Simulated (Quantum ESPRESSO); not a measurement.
# CeO2: deformation potentials from strained cells

Wanted: volume and shear deformation potentials of CeO2, with elastic constants from the same runs. The cell was relaxed beforehand at this level; its volume lies 3.5 % over that of the starting entry.

Calculated with Quantum ESPRESSO 7.5; DFT PBE, scalar-relativistic, plane waves, SSSP efficiency pseudopotentials.

## Step 1: Set-up

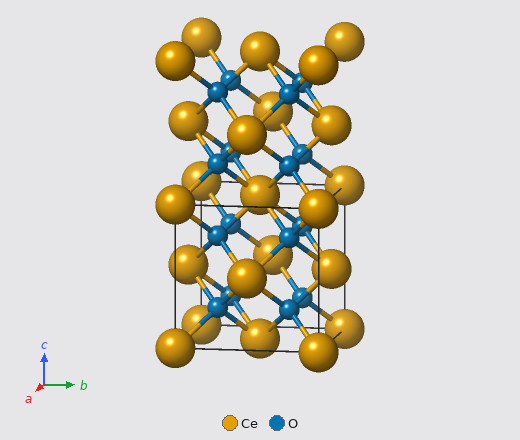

The starting structure, seen slightly off an axis (cerium orange, oxygen blue). 1×1×2 cells are drawn. This picture shows the conventional cell, with its axes. Some periodic images of atoms are drawn too.

## Step 2: Ground state

The self-consistent density of the unstrained cell, on which its band runs build.

Contents of scf.in:

```
&CONTROL
  calculation = 'scf'
  prefix      = 'x'
  outdir      = './tmp'
  pseudo_dir  = './pseudo'
  tprnfor     = .true.
  tstress     = .true.
/
&SYSTEM
  ibrav       = 0
  nat         = 3
  ntyp        = 2
  ecutwfc     = 60.0
  ecutrho     = 480.0
  occupations = 'fixed'
  nbnd        = 14
/
&ELECTRONS
  conv_thr         = 1.0d-12
  mixing_beta      = 0.7
  electron_maxstep = 100
/
ATOMIC_SPECIES
 Ce    140.1160  Ce.upf
 O      15.9990  O.upf
CELL_PARAMETERS angstrom
     0.000000000    2.734459439    2.734459439
     2.734459439    0.000000000    2.734459439
     2.734459439    2.734459439    0.000000000
ATOMIC_POSITIONS crystal
 Ce     0.000000000   0.000000000   0.000000000
 O      0.250000000   0.250000000   0.250000000
 O      0.750000000   0.750000000   0.750000000
K_POINTS automatic
 8 8 8 0 0 0
```

Command:

```sh
$ OMP_NUM_THREADS=1 mpirun -n 4 pw.x -nk 4 -in scf.in > scf.out
```

What it wrote:

```text
Program PWSCF v.7.5

     This program is part of the open-source Quantum ESPRESSO suite
     for quantum simulation of materials; please cite
         "P. Giannozzi et al., J. Phys.:Condens. Matter 21 395502 (2009);
         "P. Giannozzi et al., J. Phys.:Condens. Matter 29 465901 (2017);
         "P. Giannozzi et al., J. Chem. Phys. 152 154105 (2020);
     in publications or presentations arising from this work. More details at

     file Ce.upf: wavefunction(s)  6S 0P 5D 0D 4F 0F renormalized
[...]
Total force =     0.000000     Total SCF correction =     0.000000

     Computing stress (Cartesian axis) and pressure

          total   stress  (Ry/bohr**3)                   (kbar)     P=       -0.26
[...]
-0.00000000  -0.00000178  -0.00000000           -0.00       -0.26       -0.00
  -0.00000000  -0.00000000  -0.00000178           -0.00       -0.00       -0.26

     Writing all to output data dir ./tmp/x.save/ :
     XML data file, charge density, pseudopotentials, collected wavefunctions

   JOB DONE.
[key lines of the parts left out:]
!    total energy              =    -565.84056998 Ry
convergence has been achieved in  60 iterations
```

Wall time 62 s (4 MPI ranks of Intel Xeon Platinum 8488C (Sapphire Rapids), shared host); peak memory 0.19 GiB; 4.1 min of CPU time.

This step gave:

```yaml
free_energy: -7698.6532 eV
energy_per_atom: -2566.2177 eV
volume_per_atom: 13.63 Å³
pressure: -0.02600 GPa
gap_on_the_ground_state_mesh: 1.856 eV
```

At this level the gap is 1.86 eV on the k-mesh of the self-consistent run, which can miss the band edges.

## Step 3: Effective masses

Central differences along 13 directions give the curvature at each extremum. Two step lengths are used, which the caption names.

Contents of bands.in:

```
&CONTROL
  verbosity = 'high'
  calculation = 'bands'
  prefix      = 'x'
  outdir      = './tmp'
  pseudo_dir  = './pseudo'
/
&SYSTEM
  nbnd = 21
  ibrav       = 0
  nat         = 3
  ntyp        = 2
  ecutwfc     = 60.0
  ecutrho     = 480.0
  occupations = 'fixed'
/
&ELECTRONS
  diago_full_acc = .true.
  diago_thr_init = 1.0d-9
  conv_thr         = 1.0d-12
  mixing_beta      = 0.7
  electron_maxstep = 100
/
ATOMIC_SPECIES
 Ce    140.1160  Ce.upf
 O      15.9990  O.upf
CELL_PARAMETERS angstrom
     0.000000000    2.734459439    2.734459439
     2.734459439    0.000000000    2.734459439
     2.734459439    2.734459439    0.000000000
ATOMIC_POSITIONS crystal
 Ce     0.000000000   0.000000000   0.000000000
 O      0.250000000   0.250000000   0.250000000
 O      0.750000000   0.750000000   0.750000000
K_POINTS crystal
 159
   0.000000000  0.000000000 -0.500000000 1
   0.000000000  0.017408109 -0.482591891 1
   0.017408109  0.000000000 -0.482591891 1
   0.017408109  0.017408109 -0.500000000 1
   0.012309392  0.012309392 -0.475381216 1
  -0.012309392  0.012309392 -0.500000000 1
   0.012309392  0.024618784 -0.487690608 1
  -0.012309392  0.000000000 -0.487690608 1
      [... 151 more points cut here ...]
```

Command:

```sh
$ OMP_NUM_THREADS=1 mpirun -n 4 pw.x -nk 4 -in bands.in > bands.out
```

What it wrote:

```text
[banner, memory and clock lines left out]
Program PWSCF v.7.5

     file Ce.upf: wavefunction(s)  6S 0P 5D 0D 4F 0F renormalized
     file O.upf: wavefunction(s)  2P renormalized

     Atomic positions and unit cell read from directory:
     ./tmp/x.save/

     Message from routine setup:
     using ibrav=0 with symmetry is DISCOURAGED, use correct ibrav instead

     G-vector sticks info

     bravais-lattice index     =            0
     lattice parameter (alat)  =       7.3078  a.u.
     unit-cell volume          =     275.9568 (a.u.)^3
[...]
13.0924  13.0935  13.1653  17.1893  17.2017

          k =-0.3536-0.3289 0.3536 (  2150 PWs)   bands (ev):

[...]
13.0924  13.0935  13.1653  17.1893  17.2017

          k =-0.3536-0.3536 0.3782 (  2150 PWs)   bands (ev):

[...]
13.0924  13.0935  13.1653  17.1893  17.2017

     [... levels at further points cut ...]
          k = 0.0284-0.4073 0.3505 (  2168 PWs)   bands (ev):

   -21.8347  -7.3990  -6.8090  -4.4671  -2.9772  -2.5810   7.9364   8.1711
     8.4395   9.2299   9.2479  10.4541  12.4006  12.5309  12.6242  12.6803
    12.7620  12.8369  13.2092  16.6096  17.6516

     XML data file, pseudopotentials, collected wavefunctions
```

It took 20 s on 4 MPI ranks; peak memory 0.18 GiB; 78 s of CPU time.

This step gave:

| Item | Value |
| --- | --- |
| gap | 1.847 eV |
| least direct gap at the extrema | 1.932 eV |

Principal masses from central differences at 0.008 and 0.03 1/Å; none where several bands meet, where no mass tensor could be fitted or where the gap at the point is too small for a parabola; 0.04 and 0.08 1/Å away from Γ, extrapolated to zero step, since the plane-wave count jumps with k. Band extrema:

```csv
band,point,k1,k2,k3,valleys in the zone,degeneracy,E - E_VBM (eV),direct gap there (eV),m1 (m_e),m2 (m_e),m3 (m_e),DOS mass of one valley (m_e),conductivity mass (m_e),non-parabolicity (1/eV)
conduction,L,0,0,0.5,4,1,1.847,2.624,1.46,11.6,11.6,5.79,3.49,-
conduction,X,0,0.5,0.5,3,1,1.886,2.458,2.68,2.68,9.75,4.13,3.54,-
valence,Γ-K 0.71,0,0.2679,-0.2679,12,1,0,1.932,1.1,1.43,2.09,1.48,1.43,-
```

The refined gap is 1.847 eV, 9 meV under the value on the ground-state mesh, which misses an extremum. Spin–orbit coupling is left out, and with these heavy atoms it can move the edges and change the masses.

## Step 4: Ground state of the strained cell: uniform, +1 %

Uniform scaling of the cell gives the volume potentials and the stiffness against it.

The cell differs from the one that the last finished run ended in (a 3.867 → 3.906 Å, b 3.867 → 3.906 Å, c 3.867 → 3.906 Å).

Edit scf.in of step 2 so:

```diff
@@ -18,3 +18,3 @@
 &ELECTRONS
-  conv_thr         = 1.0d-12
+  conv_thr         = 1.0d-10
   mixing_beta      = 0.7
@@ -26,5 +26,5 @@
 CELL_PARAMETERS angstrom
-     0.000000000    2.734459439    2.734459439
-     2.734459439    0.000000000    2.734459439
-     2.734459439    2.734459439    0.000000000
+     0.000000000    2.761804033    2.761804033
+     2.761804033    0.000000000    2.761804033
+     2.761804033    2.761804033    0.000000000
 ATOMIC_POSITIONS crystal
@@ -34,2 +34,2 @@
 K_POINTS automatic
- 8 8 8 0 0 0
+ 6 6 6 0 0 0
```

Command:

```sh
$ OMP_NUM_THREADS=1 mpirun -n 4 pw.x -nk 4 -in scf.in > scf.out
```

What it wrote:

```text
[banner, memory and clock lines left out]
Program PWSCF v.7.5

     file Ce.upf: wavefunction(s)  6S 0P 5D 0D 4F 0F renormalized
     file O.upf: wavefunction(s)  2P renormalized
     Message from routine setup:
     using ibrav=0 with symmetry is DISCOURAGED, use correct ibrav instead

     G-vector sticks info

     bravais-lattice index     =            0
     lattice parameter (alat)  =       7.3809  a.u.
     unit-cell volume          =     284.3185 (a.u.)^3
[...]
atom    3 type  2   force =    -0.00000000   -0.00000000    0.00000000

     Total force =     0.000000     Total SCF correction =     0.000000

     Computing stress (Cartesian axis) and pressure

          total   stress  (Ry/bohr**3)                   (kbar)     P=      -48.83
[...]
-0.00000000  -0.00033191   0.00000000           -0.00      -48.83        0.00
   0.00000000   0.00000000  -0.00033191            0.00        0.00      -48.83

     XML data file, charge density, pseudopotentials, collected wavefunctions
[key lines of the parts left out:]
!    total energy              =    -565.83930344 Ry
convergence has been achieved in  59 iterations
```

Elapsed: 51 s, on 4 MPI ranks; peak memory 0.34 GiB.

The run ends at a pressure of -4.88 GPa.

## Step 5: Strained cell: uniform, +1 %

The levels at the band extrema in this cell.

Contents of bands.in:

```
&CONTROL
  verbosity = 'high'
  calculation = 'bands'
  prefix      = 'x'
  outdir      = './tmp'
  pseudo_dir  = './pseudo'
/
&SYSTEM
  nbnd = 18
  ibrav       = 0
  nat         = 3
  ntyp        = 2
  ecutwfc     = 60.0
  ecutrho     = 480.0
  occupations = 'fixed'
/
&ELECTRONS
  diago_full_acc = .true.
  diago_thr_init = 1.0d-9
  conv_thr         = 1.0d-10
  mixing_beta      = 0.7
  electron_maxstep = 100
/
ATOMIC_SPECIES
 Ce    140.1160  Ce.upf
 O      15.9990  O.upf
CELL_PARAMETERS angstrom
     0.000000000    2.761804033    2.761804033
     2.761804033    0.000000000    2.761804033
     2.761804033    2.761804033    0.000000000
ATOMIC_POSITIONS crystal
 Ce     0.000000000   0.000000000   0.000000000
 O      0.250000000   0.250000000   0.250000000
 O      0.750000000   0.750000000   0.750000000
K_POINTS crystal
 13
   0.000000000  0.500000000  0.000000000 1
   0.500000000  0.000000000  0.000000000 1
   0.000000000  0.000000000  0.500000000 1
   0.500000000  0.500000000  0.500000000 1
   0.000000000  0.500000000  0.500000000 1
   0.500000000  0.000000000  0.500000000 1
   0.500000000  0.500000000  0.000000000 1
   0.000000000 -0.267929132  0.267929132 1
  -0.267929132  0.000000000  0.267929132 1
  -0.267929132  0.267929132  0.000000000 1
  -0.267929132  0.464141737 -0.267929132 1
  -0.267929132 -0.267929132  0.464141737 1
   0.464141737 -0.267929132 -0.267929132 1
```

Command:

```sh
$ OMP_NUM_THREADS=1 mpirun -n 4 pw.x -nk 4 -in bands.in > bands.out
```

What it wrote:

```text
[banner, memory and clock lines left out]
Program PWSCF v.7.5

     file Ce.upf: wavefunction(s)  6S 0P 5D 0D 4F 0F renormalized
     file O.upf: wavefunction(s)  2P renormalized

     Atomic positions and unit cell read from directory:
     ./tmp/x.save/

     Message from routine setup:
     using ibrav=0 with symmetry is DISCOURAGED, use correct ibrav instead

     G-vector sticks info

     bravais-lattice index     =            0
     lattice parameter (alat)  =       7.3809  a.u.
     unit-cell volume          =     284.3185 (a.u.)^3
[...]
-22.3947  -8.0968  -5.9828  -4.9465  -4.9465  -2.4677   7.3036   7.3036
[...]
12.5029  12.5029

          k = 0.3536 0.3536-0.3536 (  2252 PWs)   bands (ev):

[...]
12.5029  12.5029

          k = 0.3536 0.3536 0.3536 (  2252 PWs)   bands (ev):

[...]
12.5029  12.5029

     [... levels at further points cut ...]
          k =-0.7071 0.3282 0.3282 (  2247 PWs)   bands (ev):

   -22.3840  -7.6841  -7.1709  -4.9772  -3.4743  -3.2268   7.5365   7.8251
     8.1050   8.7693   8.8265  10.0059  11.8485  11.9701  12.0664  12.1410
    12.1452  12.2604

     XML data file, pseudopotentials, collected wavefunctions
```

The job ended after 4.9 s (4 MPI ranks; peak memory 0.34 GiB).

From the highest filled level of the list; bands 1 to 12 are filled. Levels at the listed points:

```csv
k1,k2,k3,band 10 (eV),band 11 (eV),band 12 (eV),band 13 (eV),band 14 (eV),band 15 (eV)
0,0.5,0,-1.15,-0.7528,-0.7528,1.764,1.918,1.918
0.5,0,0,-1.15,-0.7528,-0.7528,1.764,1.918,1.918
0,0,0.5,-1.15,-0.7528,-0.7528,1.764,1.918,1.918
0.5,0.5,0.5,-1.15,-0.7528,-0.7528,1.764,1.918,1.918
0,0.5,0.5,-0.6782,-0.6782,-0.5219,1.802,1.876,1.876
0.5,0,0.5,-0.6782,-0.6782,-0.5219,1.802,1.876,1.876
0.5,0.5,0,-0.6782,-0.6782,-0.5219,1.802,1.876,1.876
0,-0.2679,0.2679,-1.237,-1.179,0,1.843,1.964,2.061
-0.2679,0,0.2679,-1.237,-1.179,0,1.843,1.964,2.061
-0.2679,0.2679,0,-1.237,-1.179,0,1.843,1.964,2.061
-0.2679,0.4641,-0.2679,-1.237,-1.179,0,1.843,1.964,2.061
-0.2679,-0.2679,0.4641,-1.237,-1.179,0,1.843,1.964,2.061
0.4641,-0.2679,-0.2679,-1.237,-1.179,0,1.843,1.964,2.061
```

## Step 6: Ground state of the strained cell: uniform, -1 %

The opposite sign, so that central differences cancel the even orders.

The cell differs from the one that the last finished run ended in (a 3.906 → 3.828 Å, b 3.906 → 3.828 Å, c 3.906 → 3.828 Å).

Edit scf.in of step 4 so:

```diff
@@ -26,5 +26,5 @@
 CELL_PARAMETERS angstrom
-     0.000000000    2.761804033    2.761804033
-     2.761804033    0.000000000    2.761804033
-     2.761804033    2.761804033    0.000000000
+     0.000000000    2.707114845    2.707114845
+     2.707114845    0.000000000    2.707114845
+     2.707114845    2.707114845    0.000000000
 ATOMIC_POSITIONS crystal
```

Command:

```sh
$ OMP_NUM_THREADS=1 mpirun -n 4 pw.x -nk 4 -in scf.in > scf.out
```

What it wrote:

```text
[banner, memory and clock lines left out]
Program PWSCF v.7.5

     file Ce.upf: wavefunction(s)  6S 0P 5D 0D 4F 0F renormalized
     file O.upf: wavefunction(s)  2P renormalized
     Message from routine setup:
     using ibrav=0 with symmetry is DISCOURAGED, use correct ibrav instead

     G-vector sticks info

     bravais-lattice index     =            0
     lattice parameter (alat)  =       7.2347  a.u.
     unit-cell volume          =     267.7606 (a.u.)^3
[...]
atom    3 type  2   force =     0.00000000    0.00000000    0.00000000

     Total force =     0.000000     Total SCF correction =     0.000000

     Computing stress (Cartesian axis) and pressure

          total   stress  (Ry/bohr**3)                   (kbar)     P=       55.85
[...]
0.00000000   0.00037968   0.00000000            0.00       55.85        0.00
   0.00000000   0.00000000   0.00037968            0.00        0.00       55.85

     XML data file, charge density, pseudopotentials, collected wavefunctions
[key lines of the parts left out:]
!    total energy              =    -565.83889247 Ry
convergence has been achieved in  55 iterations
```

It took 44 s on 4 MPI ranks; peak memory 0.34 GiB; 2.9 min of CPU time.

The run ends at a pressure of 5.58 GPa.

## Step 7: Strained cell: uniform, -1 %

Edit bands.in of step 5 so:

```diff
@@ -27,5 +27,5 @@
 CELL_PARAMETERS angstrom
-     0.000000000    2.761804033    2.761804033
-     2.761804033    0.000000000    2.761804033
-     2.761804033    2.761804033    0.000000000
+     0.000000000    2.707114845    2.707114845
+     2.707114845    0.000000000    2.707114845
+     2.707114845    2.707114845    0.000000000
 ATOMIC_POSITIONS crystal
```

Command:

```sh
$ OMP_NUM_THREADS=1 mpirun -n 4 pw.x -nk 4 -in bands.in > bands.out
```

What it wrote:

```text
[banner, memory and clock lines left out]
Program PWSCF v.7.5

     file Ce.upf: wavefunction(s)  6S 0P 5D 0D 4F 0F renormalized
     file O.upf: wavefunction(s)  2P renormalized

     Atomic positions and unit cell read from directory:
     ./tmp/x.save/

     Message from routine setup:
     using ibrav=0 with symmetry is DISCOURAGED, use correct ibrav instead

     G-vector sticks info

     bravais-lattice index     =            0
     lattice parameter (alat)  =       7.2347  a.u.
     unit-cell volume          =     267.7606 (a.u.)^3
[...]
-21.2832  -7.5113  -5.2503  -3.8785  -3.8785  -1.2081   7.9533   7.9533
[...]
13.7149  13.7149

          k = 0.3536 0.3536-0.3536 (  2120 PWs)   bands (ev):

[...]
13.7149  13.7149

          k = 0.3536 0.3536 0.3536 (  2120 PWs)   bands (ev):

[...]
13.7149  13.7149

     [... levels at further points cut ...]
          k =-0.7071 0.3282 0.3282 (  2109 PWs)   bands (ev):

   -21.2689  -7.0495  -6.5023  -3.9176  -2.3192  -2.0679   8.3393   8.5185
     8.9014   9.6226   9.6303  10.9527  12.9770  13.1214  13.2236  13.3091
    13.3172  13.4429

     XML data file, pseudopotentials, collected wavefunctions
```

It took 4.3 s on 4 MPI ranks; peak memory 0.34 GiB.

From the highest filled level of the list; bands 1 to 12 are filled. Levels at the listed points:

```csv
k1,k2,k3,band 10 (eV),band 11 (eV),band 12 (eV),band 13 (eV),band 14 (eV),band 15 (eV)
0,0.5,0,-1.226,-0.8018,-0.8018,1.933,2.116,2.116
0.5,0,0,-1.226,-0.8018,-0.8018,1.933,2.116,2.116
0,0,0.5,-1.226,-0.8018,-0.8018,1.933,2.116,2.116
0.5,0.5,0.5,-1.226,-0.8018,-0.8018,1.933,2.116,2.116
0,0.5,0.5,-0.81,-0.81,-0.628,1.972,2.071,2.071
0.5,0,0.5,-0.81,-0.81,-0.628,1.972,2.071,2.071
0.5,0.5,0,-0.81,-0.81,-0.628,1.972,2.071,2.071
0,-0.2679,0.2679,-1.33,-1.323,0,2.024,2.169,2.271
-0.2679,0,0.2679,-1.33,-1.323,0,2.024,2.169,2.271
-0.2679,0.2679,0,-1.33,-1.323,0,2.024,2.169,2.271
-0.2679,0.4641,-0.2679,-1.33,-1.323,0,2.024,2.169,2.271
-0.2679,-0.2679,0.4641,-1.33,-1.323,0,2.024,2.169,2.271
0.4641,-0.2679,-0.2679,-1.33,-1.323,0,2.024,2.169,2.271
```

## Step 8: Ground state of the strained cell: along z, +1 %

A stretch along z lowers the symmetry: it can split degenerate edges and shift valleys on the z axis against those on x and y.

The cell differs from the one that the last finished run ended in (a 3.828 → 3.886 Å, b 3.828 → 3.886 Å, c 3.828 → 3.867 Å, γ 60.0 → 59.7°).

Edit scf.in of step 6 so:

```diff
@@ -26,5 +26,5 @@
 CELL_PARAMETERS angstrom
-     0.000000000    2.707114845    2.707114845
-     2.707114845    0.000000000    2.707114845
-     2.707114845    2.707114845    0.000000000
+     0.000000000    2.734459439    2.761804033
+     2.734459439    0.000000000    2.761804033
+     2.734459439    2.734459439    0.000000000
 ATOMIC_POSITIONS crystal
```

Command:

```sh
$ OMP_NUM_THREADS=1 mpirun -n 4 pw.x -nk 4 -in scf.in > scf.out
```

What it wrote:

```text
[banner, memory and clock lines left out]
Program PWSCF v.7.5

     file Ce.upf: wavefunction(s)  6S 0P 5D 0D 4F 0F renormalized
     file O.upf: wavefunction(s)  2P renormalized
     Message from routine setup:
     using ibrav=0 with symmetry is DISCOURAGED, use correct ibrav instead

     G-vector sticks info

     bravais-lattice index     =            0
     lattice parameter (alat)  =       7.3444  a.u.
     unit-cell volume          =     278.7163 (a.u.)^3
[...]
atom    3 type  2   force =     0.00000000    0.00000000    0.00000000

     Total force =     0.000000     Total SCF correction =     0.000000

     Computing stress (Cartesian axis) and pressure

          total   stress  (Ry/bohr**3)                   (kbar)     P=      -17.19
[...]
-0.00000000  -0.00006443  -0.00000000           -0.00       -9.48       -0.00
  -0.00000000  -0.00000000  -0.00022171           -0.00       -0.00      -32.61

     XML data file, charge density, pseudopotentials, collected wavefunctions
[key lines of the parts left out:]
!    total energy              =    -565.84031404 Ry
convergence has been achieved in  46 iterations
```

Elapsed: 48 s, on 4 MPI ranks; peak memory 0.34 GiB; 3.2 min of CPU time.

The run ends at a pressure of -1.72 GPa.

(Part 1 of 3 ends here.)

[Launcher and loader lines and one remark on files are left out of these logs.]

[Logs are printed without paths, hosts, clocks, repeated set-up lines and the standing remarks that a program may print on its own settings, such as how far it seeks lower states.]

[Hosts, paths, dates, database ids (printed as entryN), source tags and the programs' standing remarks are cut or masked in the printed files.]
